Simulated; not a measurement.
# Formation energy of F_i in K₂TiF₆

An F interstitial, placed in a void with 5 neighbours (F_i) in K₂TiF₆ (P3̄m1), in a supercell of 54 atoms. The total energies were computed with PBEsol. Formation energies are given with chemical potentials of the pure elements. For F this is the F-rich limit, where the defect costs the least; other conditions shift all charge states alike. Each straight piece belongs to one charge state, whose charge is the slope; dots mark the transition levels.

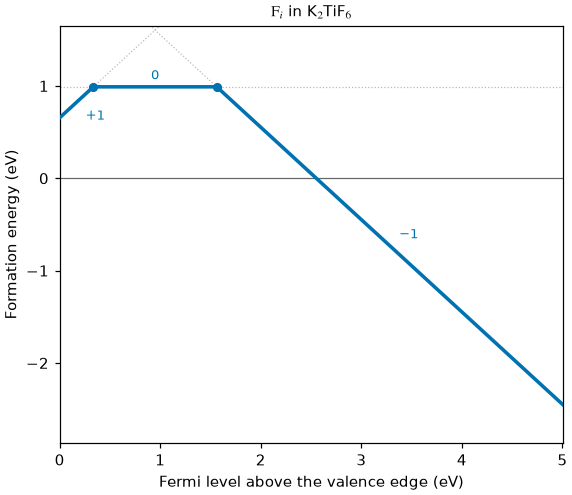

**Which charge state is the lowest with the Fermi level 4.0 eV above the valence edge, and what does the defect cost there?** −1, at −1.45 eV.

**Where is the level ε(0/−1)?** 1.56 eV above the valence edge, which is 3.44 eV below the conduction edge.

**Does it act as a donor or an acceptor when the Fermi level is in the middle of the gap?** As an acceptor: it is negatively charged.

Where a line runs below zero the crystal would take up the defect until the Fermi level has moved. Charge states from +1 to −1 were run. Only this site was run; in some charge states another one may be lower. The corrections for finite cell size reach 0.33 eV. The gap of 5.01 eV is that of PBEsol, which is as a rule too small; with a hybrid functional levels can move by an eV or more too.

Wall times in the study that this comes from, which may hold more runs than are used here, all on 4 threads of Arm Neoverse V1, shared host:

| run | level | formula | atoms | charge | k-mesh | cutoff | runs | wall time |
| --- | --- | --- | --- | --- | --- | --- | --- | --- |
| relaxation of atoms | PBEsol | K12Ti6F37 | 55 | -1 | 1×1×1 | 420 eV | 1 | 2.8 min |
| relaxation of atoms | PBEsol, spin-polarised | K12Ti6F37 | 55 | 0 | 1×1×1 | 420 eV | 1 | 7.9 min |
| relaxation of atoms | PBEsol | K12Ti6F37 | 55 | +1 | 1×1×1 | 420 eV | 1 | 2.5 min |
| relaxation of atoms | PBEsol, spin-polarised | K12Ti6F37 | 55 | +1 | 1×1×1 | 420 eV | 1 | 4.1 min |
| relaxation of atoms | PBEsol | K2TiF6 | 27 | 0 | 1×1×2 | 420 eV | 1 | 4.8 s |
| SCF and bands | PBEsol | K2TiF6 | 9 | 0 | 6×6×6 | 420 eV | 2 | 9.9 to 11 s each |
| SCF, from a saved state | PBEsol | K12Ti6F37 | 55 | -1 | 2×2×2 | 420 eV | 1 | 61 s |
| SCF, from a saved state | PBEsol, spin-polarised | K12Ti6F37 | 55 | 0 | 2×2×2 | 420 eV | 3 | 4.1 to 4.6 min each |
| SCF and fields at the nuclei, from a saved state | PBEsol, spin-polarised | K12Ti6F37 | 55 | 0 | 2×2×2 | 420 eV | 1 | 2.4 min |
| SCF, from a saved state | PBEsol | K12Ti6F37 | 55 | +1 | 2×2×2 | 420 eV | 1 | 65 s |
| SCF and fields at the nuclei, from a saved state | PBEsol, spin-polarised | K12Ti6F37 | 55 | +1 | 2×2×2 | 420 eV | 1 | 2.4 min |
| SCF | PBEsol | K2TiF6 | 27 | 0 | 2×2×4 | 420 eV | 1 | 11 s |
| place-levels (post-processing) | PBEsol | K12Ti6F37 | 55 | 0 | – | – | 1 | 0.52 s |

Each time is that of one step. Some steps read the files of earlier runs, which need not all be listed here.
